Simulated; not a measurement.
# MoNH (triplet): PBE, BLYP, r2SCAN, PBE0, B3LYP over vertical spin and charge gaps and displaced geometries, def2-SVP

Aim: run MoNH (triplet) with these functionals over vertical spin and charge gaps and displaced geometries, and hold them against the top wave-function level at the same points.

The runs use an electronic-structure code, Gaussian basis; def2-SVP, all electrons in the functionals.

To be run: PBE, BLYP, r2SCAN, PBE0, B3LYP, at charge 0, triplet; charge 0, singlet; charge 0, quintet; charge 1, doublet; charge 1, quartet; displaced geometry v1; displaced geometry v2 (not every functional at every point).

20 further runs of the same task are left out: 8 that didn't finish, 12 set aside as unsound or not needed.

**1. The system**

The geometry is a PBE0/def2-TZVP stationary point (not a proven minimum). No spin-orbit coupling is included. Elements past krypton take def2 core potentials.

3 atoms, charge 0, spin multiplicity 3.

Atoms are counted from 1 here; the program's logs count them from 0.

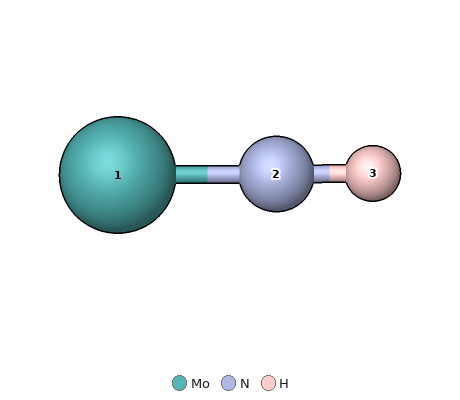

The structure; molybdenum teal, nitrogen light blue, hydrogen pink; atoms are numbered from 1 in the order of the file.

No dispersion term is added. B3LYP takes the VWN-RPA correlation.

The geometry shown and the zero of energy belong to the point charge 0, triplet. The yardstick, UCCSD(T), and other wave-function levels (R restricted, U unrestricted, valence and pair active spaces) come from earlier runs.

**2. PBE, charge 0, triplet**

The input, in.yaml:

```yaml
crystal:
  periodic: [false, false, false]
  atoms:
    - {symbol: Mo, position_ang: [0.000000, 0.000000, 1.452433]}
    - {symbol: N, position_ang: [0.000000, 0.000000, -0.218867]}
    - {symbol: H, position_ang: [0.000000, 0.000000, -1.233567]}
basis:
  gaussian: {orbitals: def2-SVP}
magnetization: {spin_polarized: true, initial_magnetization: 2}
hamiltonian: {xc: {name: PBE}}
output: {orbitals: {seedname: orbitals}}
```

Run with:

```
$ dft run in.yaml --threads 1 --pin off --events-out ev --progress --plain --max-ram 2393MiB
```

The program printed, cut to the lines that bear on the results:

```text
Functional definition: PBE
  name "PBE"
  cite "Perdew, Burke & Ernzerhof, Phys. Rev. Lett. 77, 3865 (1996) doi:10.1103/PhysRevLett.77.3865"
  parent pbe
[...]
533 factors; their error is unknown
[...]
mean field -3356.84102205 eV, -123.3616322119 hartree, gradient 2.2e-6 eV, S^2 2.068959; 10 other end points of the search recorded, 0 dependent functions left out
reference -3356.84105823 eV, -123.3616335413 hartree; 12, 10 occupied and 38, 40 virtual orbitals, 533 factors
Total energy: -3356.84105823 eV, -123.3616335413 hartree
```

It took 12 s on 1 thread of Arm Neoverse V2, shared host.

From the report: ⟨S²⟩ of the determinant 2.069 (pure triplet: 2.00).

**3. PBE, charge 0, singlet**

Edit in.yaml of step 2 so:

```diff
@@ -8,3 +8,3 @@
   gaussian: {orbitals: def2-SVP}
-magnetization: {spin_polarized: true, initial_magnetization: 2}
+magnetization: {spin_polarized: true, initial_magnetization: 0}
 hamiltonian: {xc: {name: PBE}}
```

The command is unchanged.

The program printed, cut to the lines that bear on the results:

```text
Functional definition: PBE
  name "PBE"
  cite "Perdew, Burke & Ernzerhof, Phys. Rev. Lett. 77, 3865 (1996) doi:10.1103/PhysRevLett.77.3865"
  parent pbe
[...]
533 factors; their error is unknown
[...]
mean field -3356.55575784 eV, -123.3511489454 hartree, gradient 7.8e-6 eV, S^2 1.000536; 9 other end points of the search recorded, 0 dependent functions left out
reference -3356.55579335 eV, -123.3511502504 hartree; 11, 11 occupied and 39, 39 virtual orbitals, 533 factors
Total energy: -3356.55579335 eV, -123.3511502504 hartree
```

Run time: 13 s. Hardware: 1 thread of Arm Neoverse V2, shared host.

From the report: ⟨S²⟩ of the determinant 1.001 (pure singlet: 0.00). The determinant is far from a pure spin state, so its energy mixes those of several spin states (harmless only where they are near-degenerate, as at dissociation).

From charge 0, triplet: +6.6 kcal/mol.

**4. PBE, charge 0, quintet**

Edit in.yaml of step 3 so:

```diff
@@ -8,3 +8,3 @@
   gaussian: {orbitals: def2-SVP}
-magnetization: {spin_polarized: true, initial_magnetization: 0}
+magnetization: {spin_polarized: true, initial_magnetization: 4}
 hamiltonian: {xc: {name: PBE}}
```

The command is unchanged.

The program printed, cut to the lines that bear on the results:

```text
Functional definition: PBE
  name "PBE"
  cite "Perdew, Burke & Ernzerhof, Phys. Rev. Lett. 77, 3865 (1996) doi:10.1103/PhysRevLett.77.3865"
  parent pbe
[...]
533 factors; their error is unknown
[...]
mean field -3356.62416662 eV, -123.3536629217 hartree, gradient 2.6e-6 eV, S^2 6.026856; 11 other end points of the search recorded, 0 dependent functions left out
reference -3356.62420750 eV, -123.3536644241 hartree; 13, 9 occupied and 37, 41 virtual orbitals, 533 factors
Total energy: -3356.62420750 eV, -123.3536644241 hartree
```

Wall time 7.5 s (1 thread of Arm Neoverse V2, shared host).

From the report: ⟨S²⟩ of the determinant 6.027 (pure quintet: 6.00).

From charge 0, triplet: +5.0 kcal/mol.

**5. PBE, charge 1, doublet**

Edit in.yaml of step 4 so:

```diff
@@ -8,3 +8,4 @@
   gaussian: {orbitals: def2-SVP}
-magnetization: {spin_polarized: true, initial_magnetization: 4}
+total_charge: 1
+magnetization: {spin_polarized: true, initial_magnetization: 1}
 hamiltonian: {xc: {name: PBE}}
```

The command is unchanged.

The program printed, cut to the lines that bear on the results:

```text
Functional definition: PBE
  name "PBE"
  cite "Perdew, Burke & Ernzerhof, Phys. Rev. Lett. 77, 3865 (1996) doi:10.1103/PhysRevLett.77.3865"
  parent pbe
[...]
533 factors; their error is unknown
[...]
mean field -3349.83044277 eV, -123.1039981751 hartree, gradient 2.1e-5 eV, S^2 1.700169; 12 other end points of the search recorded, 0 dependent functions left out
reference -3349.83048692 eV, -123.1039997976 hartree; 11, 10 occupied and 39, 40 virtual orbitals, 533 factors
Total energy: -3349.83048692 eV, -123.1039997976 hartree
```

Run time: 8.5 s. Hardware: 1 thread of Arm Neoverse V2, shared host.

From the report: ⟨S²⟩ of the determinant 1.700 (pure doublet: 0.75). The determinant is far from a pure spin state, so its energy mixes those of several spin states (harmless only where they are near-degenerate, as at dissociation).

From charge 0, triplet: +161.7 kcal/mol.

**6. PBE, charge 1, quartet**

Edit in.yaml of step 5 so:

```diff
@@ -9,3 +9,3 @@
 total_charge: 1
-magnetization: {spin_polarized: true, initial_magnetization: 1}
+magnetization: {spin_polarized: true, initial_magnetization: 3}
 hamiltonian: {xc: {name: PBE}}
```

The command is unchanged.

The program printed, cut to the lines that bear on the results:

```text
Functional definition: PBE
  name "PBE"
  cite "Perdew, Burke & Ernzerhof, Phys. Rev. Lett. 77, 3865 (1996) doi:10.1103/PhysRevLett.77.3865"
  parent pbe
[...]
533 factors; their error is unknown
[...]
mean field -3350.48046012 eV, -123.1278858722 hartree, gradient 1.5e-5 eV, S^2 3.804882; 4 other end points of the search recorded, 0 dependent functions left out
reference -3350.48050638 eV, -123.1278875723 hartree; 12, 9 occupied and 38, 41 virtual orbitals, 533 factors
Total energy: -3350.48050638 eV, -123.1278875723 hartree
```

Wall time 3.3 s (1 thread of Arm Neoverse V2, shared host).

From the report: ⟨S²⟩ of the determinant 3.805 (pure quartet: 3.75).

From charge 0, triplet: +146.7 kcal/mol.

**7. PBE, displaced geometry v1**

The input, in.yaml:

```yaml
crystal:
  periodic: [false, false, false]
  atoms:
    - {symbol: Mo, position_ang: [-0.015433, -0.009008, 1.474073]}
    - {symbol: N, position_ang: [-0.016266, -0.025151, -0.208380]}
    - {symbol: H, position_ang: [0.031698, 0.034159, -1.265693]}
basis:
  gaussian: {orbitals: def2-SVP}
magnetization: {spin_polarized: true, initial_magnetization: 2}
hamiltonian: {xc: {name: PBE}}
output: {orbitals: {seedname: orbitals}}
```

Launched as before.

The program printed, cut to the lines that bear on the results:

```text
Functional definition: PBE
  name "PBE"
  cite "Perdew, Burke & Ernzerhof, Phys. Rev. Lett. 77, 3865 (1996) doi:10.1103/PhysRevLett.77.3865"
  parent pbe
[...]
533 factors; their error is unknown
[...]
mean field -3356.82922388 eV, -123.3611986369 hartree, gradient 3.8e-6 eV, S^2 2.073471; 8 other end points of the search recorded, 0 dependent functions left out
reference -3356.82925991 eV, -123.3611999611 hartree; 12, 10 occupied and 38, 40 virtual orbitals, 533 factors
Total energy: -3356.82925991 eV, -123.3611999611 hartree
```

It took 12 s on 1 thread of Arm Neoverse V2, shared host.

From the report: ⟨S²⟩ of the determinant 2.073 (pure triplet: 2.00).

From charge 0, triplet: +0.3 kcal/mol.

**8. PBE, displaced geometry v2**

The input, in.yaml:

```yaml
crystal:
  periodic: [false, false, false]
  atoms:
    - {symbol: Mo, position_ang: [0.084376, 0.005225, 1.447431]}
    - {symbol: N, position_ang: [-0.080498, 0.013599, -0.212275]}
    - {symbol: H, position_ang: [-0.003878, -0.018825, -1.235156]}
basis:
  gaussian: {orbitals: def2-SVP}
magnetization: {spin_polarized: true, initial_magnetization: 2}
hamiltonian: {xc: {name: PBE}}
output: {orbitals: {seedname: orbitals}}
```

Launched as before.

The program printed, cut to the lines that bear on the results:

```text
Functional definition: PBE
  name "PBE"
  cite "Perdew, Burke & Ernzerhof, Phys. Rev. Lett. 77, 3865 (1996) doi:10.1103/PhysRevLett.77.3865"
  parent pbe
[...]
533 factors; their error is unknown
[...]
mean field -3356.82499193 eV, -123.3610431156 hartree, gradient 1.2e-5 eV, S^2 2.068015; 8 other end points of the search recorded, 0 dependent functions left out
reference -3356.82502823 eV, -123.3610444497 hartree; 12, 10 occupied and 38, 40 virtual orbitals, 533 factors
Total energy: -3356.82502823 eV, -123.3610444497 hartree
```

Wall time 12 s (1 thread of Arm Neoverse V2, shared host).

From the report: ⟨S²⟩ of the determinant 2.068 (pure triplet: 2.00).

From charge 0, triplet: +0.4 kcal/mol.

**9. BLYP, charge 0, triplet**

The input, in.yaml:

```yaml
crystal:
  periodic: [false, false, false]
  atoms:
    - {symbol: Mo, position_ang: [0.000000, 0.000000, 1.452433]}
    - {symbol: N, position_ang: [0.000000, 0.000000, -0.218867]}
    - {symbol: H, position_ang: [0.000000, 0.000000, -1.233567]}
basis:
  gaussian: {orbitals: def2-SVP}
magnetization: {spin_polarized: true, initial_magnetization: 2}
hamiltonian: {xc: {name: BLYP}}
```

Launched as before.

The program printed, cut to the lines that bear on the results:

```text
Functional definition: BLYP
  name "BLYP"
  cite "Becke, Phys. Rev. A 38, 3098 (1988) doi:10.1103/PhysRevA.38.3098"
  cite "Lee, Yang & Parr, Phys. Rev. B 37, 785 (1988) doi:10.1103/PhysRevB.37.785"
[...]
533 factors; their error is unknown
[...]
mean field -3357.04919188 eV, -123.3692823118 hartree, gradient 6.1e-6 eV, S^2 2.055809; 14 other end points of the search recorded, 0 dependent functions left out
reference -3357.04943631 eV, -123.3692912945 hartree; 12, 10 occupied and 38, 40 virtual orbitals, 533 factors
Total energy: -3357.04943631 eV, -123.3692912945 hartree
```

Wall time 13 s (1 thread of Arm Neoverse V2, shared host).

From the report: ⟨S²⟩ of the determinant 2.056 (pure triplet: 2.00).

**10. BLYP, displaced geometry v1**

The input, in.yaml:

```yaml
crystal:
  periodic: [false, false, false]
  atoms:
    - {symbol: Mo, position_ang: [-0.015433, -0.009008, 1.474073]}
    - {symbol: N, position_ang: [-0.016266, -0.025151, -0.208380]}
    - {symbol: H, position_ang: [0.031698, 0.034159, -1.265693]}
basis:
  gaussian: {orbitals: def2-SVP}
magnetization: {spin_polarized: true, initial_magnetization: 2}
hamiltonian: {xc: {name: BLYP}}
```

The command is unchanged.

The program printed, cut to the lines that bear on the results:

```text
Functional definition: BLYP
  name "BLYP"
  cite "Becke, Phys. Rev. A 38, 3098 (1988) doi:10.1103/PhysRevA.38.3098"
  cite "Lee, Yang & Parr, Phys. Rev. B 37, 785 (1988) doi:10.1103/PhysRevB.37.785"
[...]
533 factors; their error is unknown
[...]
mean field -3357.04630967 eV, -123.3691763928 hartree, gradient 1.4e-5 eV, S^2 2.060381; 6 other end points of the search recorded, 0 dependent functions left out
reference -3357.04655422 eV, -123.3691853797 hartree; 12, 10 occupied and 38, 40 virtual orbitals, 533 factors
Total energy: -3357.04655422 eV, -123.3691853797 hartree
```

Run time: 12 s. Hardware: 1 thread of Arm Neoverse V2, shared host.

From the report: ⟨S²⟩ of the determinant 2.060 (pure triplet: 2.00).

From charge 0, triplet: +0.1 kcal/mol.

**11. BLYP, displaced geometry v2**

The input, in.yaml:

```yaml
crystal:
  periodic: [false, false, false]
  atoms:
    - {symbol: Mo, position_ang: [0.084376, 0.005225, 1.447431]}
    - {symbol: N, position_ang: [-0.080498, 0.013599, -0.212275]}
    - {symbol: H, position_ang: [-0.003878, -0.018825, -1.235156]}
basis:
  gaussian: {orbitals: def2-SVP}
magnetization: {spin_polarized: true, initial_magnetization: 2}
hamiltonian: {xc: {name: BLYP}}
```

Launched as before.

The program printed, cut to the lines that bear on the results:

```text
Functional definition: BLYP
  name "BLYP"
  cite "Becke, Phys. Rev. A 38, 3098 (1988) doi:10.1103/PhysRevA.38.3098"
  cite "Lee, Yang & Parr, Phys. Rev. B 37, 785 (1988) doi:10.1103/PhysRevB.37.785"
[...]
533 factors; their error is unknown
[...]
mean field -3357.03127573 eV, -123.3686239057 hartree, gradient 3.7e-5 eV, S^2 2.055846; 8 other end points of the search recorded, 0 dependent functions left out
reference -3357.03152067 eV, -123.3686329068 hartree; 12, 10 occupied and 38, 40 virtual orbitals, 533 factors
Total energy: -3357.03152067 eV, -123.3686329068 hartree
```

Run time: 11 s. Hardware: 1 thread of Arm Neoverse V2, shared host.

From the report: ⟨S²⟩ of the determinant 2.056 (pure triplet: 2.00).

From charge 0, triplet: +0.4 kcal/mol.

**12. r2SCAN, charge 0, triplet**

The input, in.yaml:

```yaml
crystal:
  periodic: [false, false, false]
  atoms:
    - {symbol: Mo, position_ang: [0.000000, 0.000000, 1.452433]}
    - {symbol: N, position_ang: [0.000000, 0.000000, -0.218867]}
    - {symbol: H, position_ang: [0.000000, 0.000000, -1.233567]}
basis:
  gaussian: {orbitals: def2-SVP}
magnetization: {spin_polarized: true, initial_magnetization: 2}
hamiltonian: {xc: {name: r2SCAN}}
output: {forces: true}
```

The command is unchanged.

The program printed:

```text
Functional definition: r2SCAN
  name "r2SCAN"
  cite "Furness, Kaplan, Ning, Perdew & Sun, J. Phys. Chem. Lett. 11, 8208 (2020) doi:10.1021/acs.jpclett.0c02405"
  cite "Furness, Kaplan, Ning, Perdew & Sun, J. Phys. Chem. Lett. 11, 9248 (2020) doi:10.1021/acs.jpclett.0c03077"
  parent r2scan
  parameter k0 = 0.174
  parameter k1 = 0.065
  parameter a1 = 4.9479
  exchange = r2scan_x(k0 = k0, k1 = k1, a1 = a1)
  correlation = r2scan_c
533 factors; their error is unknown
mean field evaluation 1: about -3348.8957 eV, gradient 4.4e1 eV
mean field evaluation 2: about -3274.9785 eV, gradient 1.2e2 eV
mean field evaluation 4: about -3354.3813 eV, gradient 2.4e1 eV
mean field evaluation 8: about -3357.7305 eV, gradient 3.6e-1 eV
mean field evaluation 16: about -3357.7190 eV, gradient 3.9e-3 eV
mean field evaluation 32: about -3357.7190 eV, gradient 2.3e-5 eV
mean field evaluation 64: about -3356.3006 eV, gradient 1.1e1 eV
mean field evaluation 96: about -3357.1590 eV, gradient 7.5e-1 eV
mean field evaluation 128: about -3357.7112 eV, gradient 1.9e-1 eV
mean field -3357.71902868 eV, -123.3938983603 hartree, gradient 2.7e-7 eV, S^2 2.267072; 14 other end points of the search recorded, 0 dependent functions left out
the calculation of the forces begins
reference -3357.71905214 eV, -123.3938992223 hartree; 12, 10 occupied and 38, 40 virtual orbitals, 533 factors
Total energy: -3357.71905214 eV, -123.3938992223 hartree
Atom 0 at     0.000000     0.000000     1.452433 Å, force     0.000000    -0.000000     0.720354 eV/Å
Atom 1 at     0.000000     0.000000    -0.218867 Å, force    -0.000000     0.000000    -0.308491 eV/Å
Atom 2 at     0.000000     0.000000    -1.233567 Å, force     0.000000    -0.000000    -0.411863 eV/Å
Dipole moment:     0.000000     0.000000    -0.182701 e Å
```

It took 28 s on 1 thread of Arm Neoverse V2, shared host.

From the report: ⟨S²⟩ of the determinant 2.267 (pure triplet: 2.00).

**13. r2SCAN, charge 0, singlet**

Edit in.yaml of step 12 so:

```diff
@@ -8,3 +8,3 @@
   gaussian: {orbitals: def2-SVP}
-magnetization: {spin_polarized: true, initial_magnetization: 2}
+magnetization: {spin_polarized: true, initial_magnetization: 0}
 hamiltonian: {xc: {name: r2SCAN}}
```

Launched as before.

The program printed:

```text
Functional definition: r2SCAN
  name "r2SCAN"
  cite "Furness, Kaplan, Ning, Perdew & Sun, J. Phys. Chem. Lett. 11, 8208 (2020) doi:10.1021/acs.jpclett.0c02405"
  cite "Furness, Kaplan, Ning, Perdew & Sun, J. Phys. Chem. Lett. 11, 9248 (2020) doi:10.1021/acs.jpclett.0c03077"
  parent r2scan
  parameter k0 = 0.174
  parameter k1 = 0.065
  parameter a1 = 4.9479
  exchange = r2scan_x(k0 = k0, k1 = k1, a1 = a1)
  correlation = r2scan_c
533 factors; their error is unknown
mean field evaluation 1: about -3346.1785 eV, gradient 4.3e1 eV
mean field evaluation 2: about -3286.0374 eV, gradient 1.0e2 eV
mean field evaluation 4: about -3340.3630 eV, gradient 5.7e1 eV
mean field evaluation 8: about -3356.6200 eV, gradient 1.9e-1 eV
mean field evaluation 16: about -3356.5837 eV, gradient 6.9e-4 eV
mean field evaluation 32: about -3357.5117 eV, gradient 2.8e-3 eV
mean field evaluation 64: about -3356.6202 eV, gradient 2.1e-2 eV
mean field evaluation 96: about -3357.5116 eV, gradient 1.3e-6 eV
mean field evaluation 128: about -3357.5159 eV, gradient 6.7e-2 eV
mean field evaluation 160: about -3356.3551 eV, gradient 2.0e-3 eV
mean field evaluation 192: about -3356.4111 eV, gradient 5.1e-1 eV
mean field evaluation 224: about -3356.3625 eV, gradient 1.2e-1 eV
mean field -3357.51173122 eV, -123.3862803191 hartree, gradient 1.6e-6 eV, S^2 1.001358; 18 other end points of the search recorded, 0 dependent functions left out
the calculation of the forces begins
reference -3357.51175414 eV, -123.3862811615 hartree; 11, 11 occupied and 39, 39 virtual orbitals, 533 factors
Total energy: -3357.51175414 eV, -123.3862811615 hartree
Atom 0 at     0.000000     0.000000     1.452433 Å, force     0.000000     0.000000     0.084726 eV/Å
Atom 1 at     0.000000     0.000000    -0.218867 Å, force    -0.000000    -0.000000     0.325733 eV/Å
Atom 2 at     0.000000     0.000000    -1.233567 Å, force     0.000000    -0.000000    -0.410459 eV/Å
Dipole moment:     0.000000     0.000000     0.042334 e Å
```

Wall time 42 s (1 thread of Arm Neoverse V2, shared host).

From the report: ⟨S²⟩ of the determinant 1.001 (pure singlet: 0.00). The determinant is far from a pure spin state, so its energy mixes those of several spin states (harmless only where they are near-degenerate, as at dissociation).

From charge 0, triplet: +4.8 kcal/mol.

**14. r2SCAN, charge 0, quintet**

Edit in.yaml of step 13 so:

```diff
@@ -8,3 +8,3 @@
   gaussian: {orbitals: def2-SVP}
-magnetization: {spin_polarized: true, initial_magnetization: 0}
+magnetization: {spin_polarized: true, initial_magnetization: 4}
 hamiltonian: {xc: {name: r2SCAN}}
```

The command is unchanged.

The program printed:

```text
Functional definition: r2SCAN
  name "r2SCAN"
  cite "Furness, Kaplan, Ning, Perdew & Sun, J. Phys. Chem. Lett. 11, 8208 (2020) doi:10.1021/acs.jpclett.0c02405"
  cite "Furness, Kaplan, Ning, Perdew & Sun, J. Phys. Chem. Lett. 11, 9248 (2020) doi:10.1021/acs.jpclett.0c03077"
  parent r2scan
  parameter k0 = 0.174
  parameter k1 = 0.065
  parameter a1 = 4.9479
  exchange = r2scan_x(k0 = k0, k1 = k1, a1 = a1)
  correlation = r2scan_c
533 factors; their error is unknown
mean field evaluation 1: about -3347.8102 eV, gradient 4.7e1 eV
mean field evaluation 2: about -3254.1018 eV, gradient 1.2e2 eV
mean field evaluation 4: about -3355.2687 eV, gradient 2.2e1 eV
mean field evaluation 8: about -3357.8792 eV, gradient 1.4e-1 eV
mean field evaluation 16: about -3357.8615 eV, gradient 2.1e-3 eV
mean field evaluation 32: about -3357.2435 eV, gradient 3.7e-3 eV
mean field -3357.86145518 eV, -123.3991324377 hartree, gradient 4.1e-5 eV, S^2 6.053232; 5 other end points of the search recorded, 0 dependent functions left out
the calculation of the forces begins
reference -3357.86148233 eV, -123.3991334355 hartree; 13, 9 occupied and 37, 41 virtual orbitals, 533 factors
Total energy: -3357.86148233 eV, -123.3991334355 hartree
Atom 0 at     0.000000     0.000000     1.452433 Å, force     0.000000    -0.000000     3.455155 eV/Å
Atom 1 at     0.000000     0.000000    -0.218867 Å, force    -0.000000    -0.000000    -3.334453 eV/Å
Atom 2 at     0.000000     0.000000    -1.233567 Å, force     0.000000     0.000000    -0.120702 eV/Å
Dipole moment:     0.000000     0.000000     0.138669 e Å
```

Wall time 8.5 s (1 thread of Arm Neoverse V2, shared host).

From the report: ⟨S²⟩ of the determinant 6.053 (pure quintet: 6.00).

From charge 0, triplet: -3.3 kcal/mol.

[end of part 1 of 3]
